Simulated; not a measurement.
**C2H5F2Ga: single points with varied inputs**

How do the results and run time of C2H5F2Ga respond when the settings are drawn wide?

The runs use an electronic-structure code, Gaussian basis; the settings change from run to run.

**1. The geometry**

The structure was relaxed beforehand with PBE0-D4 in a triple-zeta def2 set.

SMILES `C[CH2][Ga]([F])[F]`, 10 atoms, charge 0, spin multiplicity 1.

Atoms are counted from 1 here; the program's logs count them from 0.

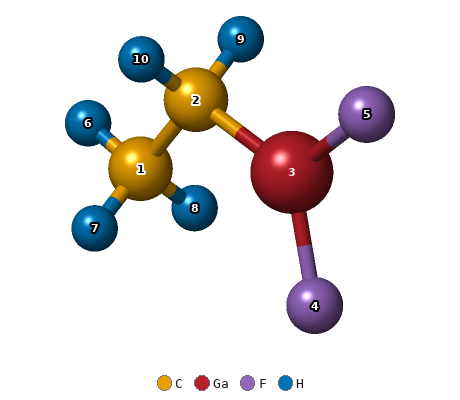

The structure; carbon amber, gallium red, fluorine purple, hydrogen blue; atoms are numbered from 1 in the order of the file.

**2. B3LYP/6-31G***

Set apart from the defaults: atoms shaken by 0.03 Å, high accuracy, the search for lower states set to light.

The input, in.yaml:

```yaml
crystal:
  periodic: [false, false, false]
  atoms:
    - {symbol: C, position_ang: [-0.456042, -0.963528, 0.791325]}
    - {symbol: C, position_ang: [0.364187, 0.216366, 0.522304]}
    - {symbol: Ga, position_ang: [0.217037, 0.917398, -1.280922]}
    - {symbol: F, position_ang: [-0.673176, 0.154679, -2.577806]}
    - {symbol: F, position_ang: [1.001803, 2.398313, -1.855853]}
    - {symbol: H, position_ang: [-0.360571, -1.311142, 1.752539]}
    - {symbol: H, position_ang: [-0.046251, -1.828254, 0.148194]}
    - {symbol: H, position_ang: [-1.487375, -0.911808, 0.593150]}
    - {symbol: H, position_ang: [-0.026836, 1.075551, 1.188783]}
    - {symbol: H, position_ang: [1.361783, 0.108867, 0.779862]}
basis:
  gaussian: {orbitals: "6-31G*"}
hamiltonian: {xc: {name: B3LYP}}
accuracy: high
scf: {lower_state_search: light}
output: {forces: true}
```

The run is started by

```bash
> dft run in.yaml --threads 4 --pin off --events-out ev --progress --plain --max-ram 10444MiB
```

The program printed, shortened:

```text
Functional definition: B3LYP
  name "B3LYP"
  cite "Stephens, Devlin, Chabalowski & Frisch, J. Phys. Chem. 98, 11623 (1994) doi:10.1021/j100096a001"
  cite "Becke, Phys. Rev. A 38, 3098 (1988) doi:10.1103/PhysRevA.38.3098"
  cite "Lee, Yang & Parr, Phys. Rev. B 37, 785 (1988) doi:10.1103/PhysRevB.37.785"
  cite "Vosko, Wilk & Nusair, Can. J. Phys. 58, 1200 (1980) doi:10.1139/p80-159"
[...]
2271 factors; integrals over basis functions are off by at most 1.3e-8 eV
[...]
mean field -59963.18580654 eV, -2203.6064338833 hartree, gradient 1.8e-8 eV, S^2 0.000000; 0 other end points of the search recorded, 0 dependent functions left out
[...]
reference -59963.18585004 eV, -2203.6064354816 hartree; 33, 33 occupied and 72, 72 virtual orbitals, 2271 factors
Total energy: -59963.18585004 eV, -2203.6064354816 hartree
Atom 0 at    -0.456042    -0.963528     0.791325 Å, force     1.274337    -2.988774    -2.882322 eV/Å
Atom 1 at     0.364187     0.216366     0.522304 Å, force    -2.334565     3.397030     0.727966 eV/Å
Atom 2 at     0.217037     0.917398    -1.280922 Å, force     0.442735     0.527535    -0.443303 eV/Å
Atom 3 at    -0.673176     0.154679    -2.577806 Å, force    -0.125736    -0.050994    -0.109487 eV/Å
Atom 4 at     1.001803     2.398313    -1.855853 Å, force    -0.205873    -0.326312     0.143413 eV/Å
Atom 5 at    -0.360571    -1.311142     1.752539 Å, force     0.332360    -0.732620     2.803677 eV/Å
Atom 6 at    -0.046251    -1.828254     0.148194 Å, force    -0.777678     0.879754     0.756843 eV/Å
Atom 7 at    -1.487375    -0.911808     0.593150 Å, force    -1.525198     0.464273    -0.521853 eV/Å
Atom 8 at    -0.026836     1.075551     1.188783 Å, force     0.683354    -0.830513    -0.909391 eV/Å
Atom 9 at     1.361783     0.108867     0.779862 Å, force     2.236264    -0.339378     0.434457 eV/Å
Dipole moment:     0.004950    -0.299201     0.717660 e Å
```

Wall time 5 s (4 threads of Arm Neoverse V1, shared host); peak memory 0.46 GiB.

Largest force 4.343 eV/Å, dipole 3.73 D.

**3. CAM-B3LYP/ANO-RCC-VTZP**

Set apart from the defaults: atoms shaken by 0.15 Å, D4 dispersion, high accuracy.

The input, in.yaml:

```yaml
crystal:
  periodic: [false, false, false]
  atoms:
    - {symbol: C, position_ang: [-0.335287, -1.025355, 0.620329]}
    - {symbol: C, position_ang: [0.599941, 0.269342, 0.418219]}
    - {symbol: Ga, position_ang: [0.223891, 0.885116, -1.309928]}
    - {symbol: F, position_ang: [-0.565790, 0.145933, -2.630864]}
    - {symbol: F, position_ang: [1.119042, 2.174822, -1.676832]}
    - {symbol: H, position_ang: [-0.344557, -0.892810, 2.005740]}
    - {symbol: H, position_ang: [-0.041801, -1.679065, 0.227628]}
    - {symbol: H, position_ang: [-1.639575, -0.880445, 0.434493]}
    - {symbol: H, position_ang: [0.013711, 0.903061, 1.200856]}
    - {symbol: H, position_ang: [1.283501, 0.378214, 0.725094]}
basis:
  gaussian: {orbitals: ANO-RCC-VTZP}
hamiltonian: {xc: {name: CAM-B3LYP}, dispersion: d4}
accuracy: high
output: {forces: true}
```

Same command.

The program printed, shortened:

```text
Functional definition: CAM-B3LYP
  name "CAM-B3LYP"
  cite "Yanai, Tew & Handy, Chem. Phys. Lett. 393, 51 (2004) doi:10.1016/j.cplett.2004.06.011"
  cite "Iikura, Tsuneda, Yanai & Hirao, J. Chem. Phys. 115, 3540 (2001) doi:10.1063/1.1383587"
  cite "Becke, Phys. Rev. A 38, 3098 (1988) doi:10.1103/PhysRevA.38.3098"
  cite "Lee, Yang & Parr, Phys. Rev. B 37, 785 (1988) doi:10.1103/PhysRevB.37.785"
  cite "Vosko, Wilk & Nusair, Can. J. Phys. 58, 1200 (1980) doi:10.1139/p80-159"
[...]
  # Exact exchange under (alpha + beta erf(omega r))/r, Becke's under what is left of 1/r.
[...]
4462 factors; integrals over basis functions are off by at most 4.2e-9 eV
711 factors; integrals over basis functions are off by at most 2.0e-9 eV
[...]
Relativity: scalar
Atom 0 at    -0.335287    -1.025355     0.620329 Å, force    -9.382369    19.281648    14.468805 eV/Å
Atom 1 at     0.599941     0.269342     0.418219 Å, force   -33.204880    -3.629359   -10.448163 eV/Å
Atom 2 at     0.223891     0.885116    -1.309928 Å, force    -1.227984    -3.027789     1.401549 eV/Å
Atom 3 at    -0.565790     0.145933    -2.630864 Å, force    -0.644234    -0.338703    -0.634518 eV/Å
Atom 4 at     1.119042     2.174822    -1.676832 Å, force     2.658521     4.519664    -1.758094 eV/Å
Atom 5 at    -0.344557    -0.892810     2.005740 Å, force    -0.029391    -1.981007    -4.151924 eV/Å
Atom 6 at    -0.041801    -1.679065     0.227628 Å, force     7.239204   -17.580975    -9.277972 eV/Å
Atom 7 at    -1.639575    -0.880445     0.434493 Å, force     4.369367    -0.086407     0.094470 eV/Å
Atom 8 at     0.013711     0.903061     1.200856 Å, force     0.733594     0.015778    -1.899118 eV/Å
Atom 9 at     1.283501     0.378214     0.725094 Å, force    29.488172     2.827151    12.204964 eV/Å
Dipole moment:    -0.112264    -0.190558     0.615144 e Å
```

It took 4.2 min on 4 threads of Arm Neoverse V1, shared host; peak memory 2.5 GiB.

Largest force 34.999 eV/Å, dipole 3.14 D.

**4. SPW92/6-31G***

Options: coordinates scaled by 0.96.

The input, in.yaml:

```yaml
crystal:
  periodic: [false, false, false]
  atoms:
    - {symbol: C, position_ang: [-0.418107, -0.965163, 0.746577]}
    - {symbol: C, position_ang: [0.324068, 0.272562, 0.509259]}
    - {symbol: Ga, position_ang: [0.234590, 0.904580, -1.248892]}
    - {symbol: F, position_ang: [-0.613761, 0.145835, -2.484773]}
    - {symbol: F, position_ang: [0.982232, 2.297081, -1.815240]}
    - {symbol: H, position_ang: [-0.326788, -1.264789, 1.748204]}
    - {symbol: H, position_ang: [-0.068217, -1.751083, 0.148215]}
    - {symbol: H, position_ang: [-1.439711, -0.853101, 0.541902]}
    - {symbol: H, position_ang: [-0.018607, 1.053252, 1.122561]}
    - {symbol: H, position_ang: [1.344301, 0.160816, 0.732197]}
basis:
  gaussian: {orbitals: "6-31G*"}
hamiltonian: {xc: {name: SPW92}}
```

Launched as before.

The program printed:

```text
Functional definition: SPW92
  name "SPW92"
  cite "Dirac, Proc. Camb. Phil. Soc. 26, 376 (1930) doi:10.1017/S0305004100016108"
  cite "Slater, Phys. Rev. 81, 385 (1951) doi:10.1103/PhysRev.81.385"
  cite "Perdew & Wang, Phys. Rev. B 45, 13244 (1992) doi:10.1103/PhysRevB.45.13244"
  exchange = slater_x
  correlation = pw_c
1202 factors; their error is unknown
mean field evaluation 1: about -59810.6452 eV, gradient 8.4e1 eV
mean field evaluation 2: about -59780.2198 eV, gradient 1.5e2 eV
mean field evaluation 4: about -59823.8964 eV, gradient 1.2e1 eV
mean field evaluation 8: about -59824.1855 eV, gradient 2.2e-1 eV
mean field evaluation 16: about -59824.1317 eV, gradient 5.8e-5 eV
mean field -59824.13168075 eV, -2198.4962890146 hartree, gradient 6.1e-5 eV, S^2 0.000000; 0 other end points of the search recorded, 0 dependent functions left out
reference -59824.13173120 eV, -2198.4962908686 hartree; 33, 33 occupied and 72, 72 virtual orbitals, 1202 factors
Total energy: -59824.13173120 eV, -2198.4962908686 hartree
```

Run time: 0.55 s. Hardware: 4 threads of Arm Neoverse V1, shared host.

**5. wB97/aug-pcseg-2**

Options: atoms shaken by 0.15 Å, a point charge of -1.00 e beside it, high accuracy.

The input, in.yaml:

```yaml
crystal:
  periodic: [false, false, false]
  atoms:
    - {symbol: C, position_ang: [-0.589173, -0.923163, 0.829391]}
    - {symbol: C, position_ang: [0.535734, 0.284947, 0.509816]}
    - {symbol: Ga, position_ang: [0.104810, 0.645386, -1.489688]}
    - {symbol: F, position_ang: [-0.416197, 0.038985, -2.564665]}
    - {symbol: F, position_ang: [1.127226, 2.326148, -1.746032]}
    - {symbol: H, position_ang: [-0.135420, -1.286078, 2.102618]}
    - {symbol: H, position_ang: [-0.121117, -1.678502, -0.115325]}
    - {symbol: H, position_ang: [-1.425706, -1.019016, 0.623208]}
    - {symbol: H, position_ang: [0.267407, 1.064837, 1.178276]}
    - {symbol: H, position_ang: [1.440190, 0.160180, 0.796008]}
basis:
  gaussian: {orbitals: aug-pcseg-2, point_charges: [{charge: -1.00, position_ang: [3.954, -0.973, 0.527]}]}
hamiltonian: {xc: {name: wB97}}
accuracy: high
```

Same command.

The program printed, shortened:

```text
Functional definition: wB97
  name "wB97"
  cite "Chai & Head-Gordon, J. Chem. Phys. 128, 084106 (2008) doi:10.1063/1.2834918"
  cite "Becke, J. Chem. Phys. 107, 8554 (1997) doi:10.1063/1.475007"
[...]
  # The coefficients of nought are those of the uniform gas.
[...]
      + integral(e_c_pw_opposite_spin*poly(b97_u_opposite, 1, cos1, cos2, cos3, cos4))
5351 factors; integrals over basis functions are off by at most 4.4e-9 eV
1297 factors; integrals over basis functions are off by at most 2.2e-9 eV
[...]
mean field -59967.60150855 eV, -2203.7687079390 hartree, gradient 5.9e-8 eV, S^2 0.000000; 0 other end points of the search recorded, 0 dependent functions left out
reference -59967.60150640 eV, -2203.7687078599 hartree; 33, 33 occupied and 325, 325 virtual orbitals, 5351 factors
Total energy: -59967.60150640 eV, -2203.7687078599 hartree
```

Wall time 70 s (4 threads of Arm Neoverse V1, shared host); peak memory 5.3 GiB.

**6. wB97M-V/aug-cc-pVDZ**

Set apart from the defaults: atoms shaken by 0.15 Å.

The input, in.yaml:

```yaml
crystal:
  periodic: [false, false, false]
  atoms:
    - {symbol: C, position_ang: [-0.320525, -1.230833, 1.040275]}
    - {symbol: C, position_ang: [0.548777, 0.311649, 0.599881]}
    - {symbol: Ga, position_ang: [0.228180, 0.936465, -1.265587]}
    - {symbol: F, position_ang: [-0.510345, 0.362355, -2.514597]}
    - {symbol: F, position_ang: [1.128308, 2.430397, -1.969668]}
    - {symbol: H, position_ang: [-0.461597, -1.275536, 2.000577]}
    - {symbol: H, position_ang: [-0.105605, -1.494507, 0.122669]}
    - {symbol: H, position_ang: [-1.460406, -0.590685, 0.504874]}
    - {symbol: H, position_ang: [-0.238816, 0.936758, 1.288302]}
    - {symbol: H, position_ang: [1.232965, 0.450301, 1.029999]}
basis:
  gaussian: {orbitals: aug-cc-pVDZ}
hamiltonian: {xc: {name: wB97M-V}}
output: {forces: true}
```

Same command.

The program printed, shortened:

```text
Functional definition: wB97M-V
  name "wB97M-V"
  cite "Mardirossian & Head-Gordon, J. Chem. Phys. 144, 214110 (2016) doi:10.1063/1.4952647"
  cite "Becke, J. Chem. Phys. 107, 8554 (1997) doi:10.1063/1.475007"
  cite "Vydrov & Van Voorhis, J. Chem. Phys. 133, 244103 (2010) doi:10.1063/1.3521275"
  # Of w^i u^j: cxij and so on, Table III.
[...]
  gx(w, u) = 1 - cx + cx01*u + cx10*w
  gss(w, u) = css00 + css04*u^4 + css10*w + css20*w^2 + css43*w^4*u^3
  gos(w, u) = cos00 + cos10*w + (cos20 + cos21*u)*w^2 + (cos60 + cos61*u)*w^6
[...]
      + integral(e_c_pw_mod_opposite_spin*gos(b97_w_opposite, b97_u_opposite)) + vv10(b, c)
1723 factors; integrals over basis functions are off by at most 8.6e-4 eV
640 factors; integrals over basis functions are off by at most 1.1e-5 eV
[...]
Atom 0 at    -0.320525    -1.230833     1.040275 Å, force    -2.844604     9.265049    -5.859916 eV/Å
Atom 1 at     0.548777     0.311649     0.599881 Å, force   -22.589716    -3.278319    -8.007138 eV/Å
Atom 2 at     0.228180     0.936465    -1.265587 Å, force     5.843773     4.363555     6.870796 eV/Å
Atom 3 at    -0.510345     0.362355    -2.514597 Å, force    -4.406946    -3.423986    -6.647133 eV/Å
Atom 4 at     1.128308     2.430397    -1.969668 Å, force    -0.857232    -1.343608     0.961595 eV/Å
Atom 5 at    -0.461597    -1.275536     2.000577 Å, force    -0.270161    -1.503484     5.472436 eV/Å
Atom 6 at    -0.105605    -1.494507     0.122669 Å, force     1.468988    -4.577924    -3.738062 eV/Å
Atom 7 at    -1.460406    -0.590685     0.504874 Å, force     2.547096    -2.355727     2.126656 eV/Å
Atom 8 at    -0.238816     0.936758     1.288302 Å, force     1.808005    -0.466995    -1.923501 eV/Å
Atom 9 at     1.232965     0.450301     1.029999 Å, force    19.300798     3.321439    10.744269 eV/Å
Dipole moment:    -0.218038    -0.488720     0.760441 e Å
```

Run time: 14 s. Hardware: 4 threads of Arm Neoverse V1, shared host; peak memory 0.79 GiB.

Largest force 24.190 eV/Å, dipole 4.47 D.

(Continued in part 2 of 2.)
